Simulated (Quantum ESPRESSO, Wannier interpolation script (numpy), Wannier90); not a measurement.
# Turning the moments of MnRh, part 2 of 2

Aim: see how the Hall vector of MnRh follows the direction of the moments.

Quantum ESPRESSO and Wannier90; PBE, plane waves, spinors with spin–orbit coupling; Wannier interpolation.

So far. Step 6 (Interpolation on dense meshes): On the meshes from coarse to fine the spin Hall component z:xy at 300 K reads 514, 523 and 516 (hbar/e) S/cm. The last step changes it by about 1 %, so at the Fermi energy the sum has settled for this model. Step 7 (The state with spin–orbit coupling, Quantum ESPRESSO): The run ends ferromagnetic, in the typed pattern.

## (8) Subspace and localisation

Level of this step: PBE plane-wave DFT on spinors with spin-orbit coupling, PseudoDojo norm-conserving fully relativistic potentials; Wannier functions (Wannier90).

Wannier90 is run for this member, with up to 200 localisation steps.

Input file w.win:

```
num_wann = 36
num_bands = 74
exclude_bands = 1-16
dis_win_max = 65.84
dis_froz_max = 22.14
dis_num_iter = 200
dis_conv_tol = 1e-7
dis_mix_ratio = 0.8
num_iter = 200
conv_tol = 1e-6
conv_window = 4
num_print_cycles = 50
guiding_centres = true
spinors = true
spn_formatted = true
write_u_matrices = true
begin projections
f=0.000000,0.000000,0.000000:s;p;d
f=0.500000,0.500000,0.500000:s;p;d
end projections
begin unit_cell_cart
ang
 2.77892965 0.00000000 0.00000000
 0.00000000 2.77892965 0.00000000
 0.00000000 0.00000000 3.56000000
end unit_cell_cart
begin atoms_frac
Mn 0.00000000 0.00000000 0.00000000
Rh 0.50000000 0.50000000 0.50000000
end atoms_frac
mp_grid = 5 5 4
begin kpoints
 0.0000000000 0.0000000000 0.0000000000
 0.0000000000 0.0000000000 0.2500000000
 0.0000000000 0.0000000000 0.5000000000
 ... (the rest of the uniform mesh)
end kpoints
```

Launch:

```bash
OMP_NUM_THREADS=1 mpirun -n 4 wannier90.x w > wannier90.out
```

The program printed:

```text
[excerpt: banners, tables of k-points and intermediate centres left out]
                                    SYSTEM
                                    ------
                              Lattice Vectors (Ang)
                    a_1     2.778930   0.000000   0.000000
                    a_2     0.000000   2.778930   0.000000
                    a_3     0.000000   0.000000   3.560000
                   Unit Cell Volume:      27.49192  (Ang^3)
                        Reciprocal-Space Vectors (Ang^-1)
                    b_1     2.261009   0.000000   0.000000
[...]
 All done: wannier90 exiting
```

Numbers from this step:

```yaml
gauge_invariant_spread: 23.91 Å²
diagonal_spread: 0.003880 Å²
off_diagonal_spread: 5.780 Å²
total_spread: 29.69 Å²
```

Interpolated by postw90 (geninterp) along a path through the zone, the model misses the run's bands near the Fermi energy by 14 meV r.m.s. (106 meV at most).

## (9) Berry-phase sums

The same sums are made on Wannier90's model.

Input file berry.in:

```
seed = w
model = wannier90
reduce_mesh = true
fermi_energy = 19.13899
temperature = 300
threads = 4
electrons = 16
moments = 3.372 0.000 0.000  0.143 -0.000 -0.000
meshes = 30 30 24  60 60 48  90 90 72
outer_window = 10.92 65.84
frozen_window = 10.92 22.14
broadening = 0.2
plane = -0.0 -0.5 -0.5  0 1 0  0 0 1
plane_points = 61
node_window = 0.2
node_mesh = 14
```

Launch:

```bash
python berry.py berry.in
```

The program printed:

```text
Wannier interpolation of Berry-phase quantities

 bands 74, functions 36, k-points 100 (5 5 4), neighbours 6
 states in the outer window: 69 to 73; frozen: 20 to 24
 subspace: Omega_I = 23.9078 A^2 [...]; least singular value of the projections 1.65e-01; [...]; share on the trial orbitals 0.9918
 total spread 29.6918 A^2
   n      centre (A)                     spread (A^2)
   1    0.0069   -0.6176   -0.0039     0.8471
   2   -0.6164    0.0228    0.0072     0.8460
   3    0.0033   -0.0026    0.6277     0.8852
   4   -0.0058    0.0033   -0.6280     0.8812
   5   -0.6208   -0.0025    0.0020     0.8490
   6    0.6214   -0.0057   -0.0032     0.8497
[...]
sums are averaged over 8 operations of the point group (4 with time reversal)
 Fermi level of the model for 16 electrons at 300 K: 19.1488 eV (+10 meV from the typed one)
 model ready after 19 s

 anomalous Hall conductivity at the Fermi level (S/cm)
   mesh            T = 0: yz          zx          xy    |  T: yz          zx          xy       seconds   points summed
   30   30   24      -1325.9         0.0         0.0  |      -966.0         0.0         0.0      15.2     21600
   60   60   48      -1243.2         0.0         0.0  |     -1242.7         0.0         0.0      21.1     34300
   90   90   72       -918.0         0.0         0.0  |      -977.7         0.0         0.0      64.8    100000
 mesh 30 30 24: spin Hall z:xy x:yz y:zx      87.0     554.2    -209.9; orbital    1838.3    2263.2    2133.8; Nernst   0.446   0.000   0.000
 mesh 60 60 48: spin Hall z:xy x:yz y:zx     117.0     533.3    -151.5; orbital    1865.1    2199.7    2229.2; Nernst   2.831   0.000   0.000
 mesh 90 90 72: spin Hall z:xy x:yz y:zx     147.6     503.7    -173.0; orbital    1848.2    2172.0    2058.7; Nernst   2.115   0.000   0.000
 largest part removed by the averaging on the shifted mesh 30 30 24 (noise of model and mesh): ahc 30, shc 138, ohc 60

 at the Fermi level, T = 300 K: states below 16.000, density of states 2.492 /eV a cell
 anomalous Nernst conductivity yz zx xy (A/(m K)):     2.115     0.000     0.000
 plasma energies xx yy zz (eV):    5.975    6.050    6.823
 spin moment of the model (muB):    3.550    0.000    0.000
 orbital moment about the atoms (muB):   0.0084   0.0000   0.0000
 spin Hall conductivity ((hbar/e) S/cm); rows current, columns field
   x         0.0        0.0        0.0
             0.0        0.0      503.7
             0.0     -553.4        0.0
   y         0.0        0.0    -2238.7
             0.0        0.0        0.0
          -173.0        0.0        0.0
   z         0.0      147.6        0.0
          -449.8        0.0        0.0
             0.0        0.0        0.0
 orbital (atom-centred) Hall conductivity ((hbar/e) S/cm); rows current, columns field
   x         0.0        0.0        0.0
             0.0        0.0     2172.0
             0.0    -2215.5        0.0
   y         0.0        0.0    -2067.8
             0.0        0.0        0.0
          2058.7        0.0        0.0
   z         0.0     1848.2        0.0
         -1721.7        0.0        0.0
             0.0        0.0        0.0
[...]
curvature map on 61 x 61 points: largest |Omega| x y z (A^2)      592.0      371.3      615.7

 touching points of neighbouring bands within 0.2 eV: 40 found (9 s; the search isn't exhaustive)
    k (fractional)              lower band  E-EF (eV)  Chern number
   0.0027   0.4431  -0.4981       14       0.014 line or unresolved
   0.0842  -0.0001   0.5000       19      -0.170       +1
   0.0000   0.0046  -0.4237       19      -0.190 line or unresolved
   0.4821   0.0997   0.2959       16       0.158 line or unresolved
   0.4537  -0.0002  -0.4999       15       0.164 line or unresolved
   0.1510  -0.0359  -0.3065       17       0.112 line or unresolved
   0.4980   0.0280  -0.3552       16       0.179 line or unresolved
   0.3614   0.2086   0.1699       16       0.090 line or unresolved
  -0.0741  -0.4595   0.4351       16       0.186 line or unresolved
  -0.1548  -0.0321   0.2978       17       0.146 line or unresolved
   0.4332   0.4295  -0.0682       12      -0.018       +1
  -0.4238  -0.4061  -0.0685       12      -0.164 line or unresolved
  -0.1357   0.0399  -0.3241       17       0.030 line or unresolved
  -0.4211   0.4327  -0.0019       12       0.071       -1
  -0.3922  -0.4995  -0.1133       13      -0.162       -1
   0.0614  -0.0007  -0.3523       18      -0.058       -1
   0.1091   0.0001   0.4222       19      -0.016       -1
   0.4533  -0.1185  -0.4959       16       0.083 line or unresolved
  -0.3921   0.4992   0.1118       13      -0.158       -1
  -0.4951   0.4691   0.0674       12       0.152 line or unresolved
  -0.1508   0.0349   0.3054       17       0.118 line or unresolved
  -0.4215  -0.4121   0.0689       12      -0.129       +1
  -0.4915  -0.0521  -0.4977       15       0.166 line or unresolved
   0.4205  -0.4334   0.0025       12       0.069       +1
   0.0000  -0.4016  -0.2114       16      -0.078 line or unresolved
  -0.4535   0.1196   0.4978       16       0.082 line or unresolved
   0.4987  -0.0013  -0.3567       14      -0.025 line or unresolved
  -0.0899   0.4596  -0.4404       16       0.166 line or unresolved
   0.1419   0.0379   0.3176       17       0.064 line or unresolved
   0.0884  -0.4613   0.4357       16       0.177 line or unresolved
   0.0000   0.3986   0.2036       16      -0.092 line or unresolved
   0.0014  -0.0400   0.3725       18      -0.195 line or unresolved
  -0.1103  -0.0001   0.4225       19      -0.011       +1
   0.4773   0.0511   0.3994       15       0.168 line or unresolved
   0.4860   0.0793  -0.3046       16       0.136 line or unresolved
  -0.0843   0.0001  -0.4999       19      -0.170 line or unresolved
   0.1437  -0.0375   0.3140       17       0.077 line or unresolved
   0.1561   0.0343  -0.2989       17       0.140 line or unresolved
   0.4988  -0.0038   0.3564       14      -0.028 line or unresolved
   0.4529   0.1190  -0.4989       16       0.080 line or unresolved

 done after 133 s
```

Wall time 2.2 min (4 threads); peak memory 0.45 GiB.

The model follows the run's bands within 1.5 eV of the Fermi energy to 14 meV r.m.s. and 106 meV at worst, inside the 50 and 400 meV that were set as limits.

On the meshes from coarse to fine the Hall conductivity along the spin axis at 300 K reads -966, -1243 and -978 S/cm. The last step changes it by about 27 %, so the sum is not converged.

On the meshes from coarse to fine the spin Hall component x:yz at 300 K reads 554, 533 and 504 (hbar/e) S/cm. The last step changes it by about 6 %, in the same direction as the step before and not much less, so it is still drifting.

T = 300 K, mesh [90, 90, 72]. The anomalous Hall conductivity, yz by shift of the Fermi energy, zero at the neutral filling:

| shift of the Fermi energy (eV) | anomalous Hall conductivity, yz (S/cm) |
| --- | --- |
| -1.4 | 1792 |
| -1.2 | 1530 |
| -1.0 | 443 |
| -0.8 | 58.4 |
| -0.6 | -835 |
| -0.4 | -975 |
| -0.2 | -672 |
| 0.0 | -978 |
| 0.2 | -833 |
| 0.4 | -730 |
| 0.6 | -303 |
| 0.8 | -179 |
| 1.0 | -174 |
| 1.2 | -525 |
| 1.4 | -500 |

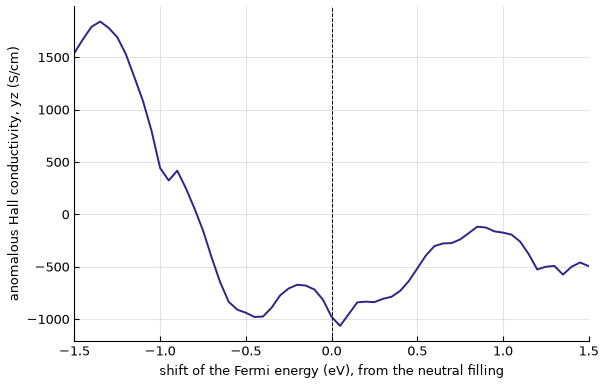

Anomalous Hall conductivity, yz, plotted against shift of the Fermi energy.

T = 300 K, mesh [90, 90, 72]. Table of spin Hall conductivity, x:yz by shift of the Fermi energy, zero at the neutral filling:

| shift of the Fermi energy (eV) | spin Hall conductivity, x:yz ((hbar/e) S/cm) |
| --- | --- |
| -1.4 | 245 |
| -1.2 | 47.1 |
| -1.0 | -347 |
| -0.8 | 204 |
| -0.6 | 628 |
| -0.4 | 691 |
| -0.2 | 504 |
| 0.0 | 504 |
| 0.2 | 519 |
| 0.4 | 303 |
| 0.6 | 137 |
| 0.8 | 103 |
| 1.0 | 71.4 |
| 1.2 | -0.300 |
| 1.4 | -24.1 |

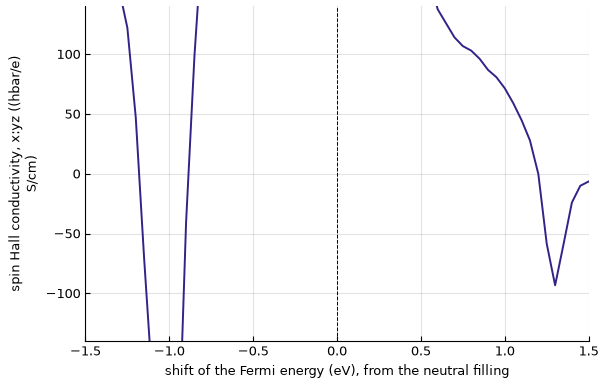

Spin Hall conductivity, x:yz, plotted against shift of the Fermi energy.

## (10) Side by side

| run | Hall conductivity along the spin axis (S/cm) | miss along the path near the Fermi energy, r.m.s. (eV) | Hall vector (S/cm) |
| --- | --- | --- | --- |
| spin along (0.00, 0.00, 1.00) | -1205 | 0.016 | (0, 0, -1205) |
| spin along (1.00, 0.00, 0.00) | -978 | 0.0138 | (-978, 0, 0) |

## (11) Summary of results

* Hall conductivity along the spin axis, spin along (0.00, 0.00, 1.00): -1205 S/cm
* Hall conductivity along the spin axis, spin along (1.00, 0.00, 0.00): -978 S/cm, in doubt

In words: The part along the spin axis is -1205 and -978 S/cm for the axes in turn; the spread, 227, is no larger than the last mesh step of the sums (265), so no anisotropy is resolved. In doubt for spin along (1.00, 0.00, 0.00): the Hall value (not converged in the mesh). The non-self-consistent and interface steps are shown for the first run alone. The free energy is lowest for spin along (1.00, 0.00, 0.00), by 0.11 meV a cell; on these meshes that difference is a rough guide at best. Only the intrinsic part is computed; wherever there are carriers, scattering adds side-jump and skew parts of either sign. The typed magnetic state was kept; it was not shown to be the lowest, and a real sample may order otherwise.

[Logs and program files are shortened in this print: banners, set-up blocks, solver, clock and traceback lines can be left out without a mark of their own.]

[Logs are printed without paths, hosts, clocks, repeated set-up lines and the standing remarks that a program may print on its own settings, such as how far it seeks lower states.]

[Hosts, paths, dates, database ids (printed as entryN), source tags and the programs' standing remarks are cut or masked in the printed files.]

[Where a cell is said to come from a database of computed structures, the database is the Materials Project.]

[Lattice constants of own cells that a recipe calls measured were typed without a cited source.]

[This study's Quantum ESPRESSO runs used version 7.5.]
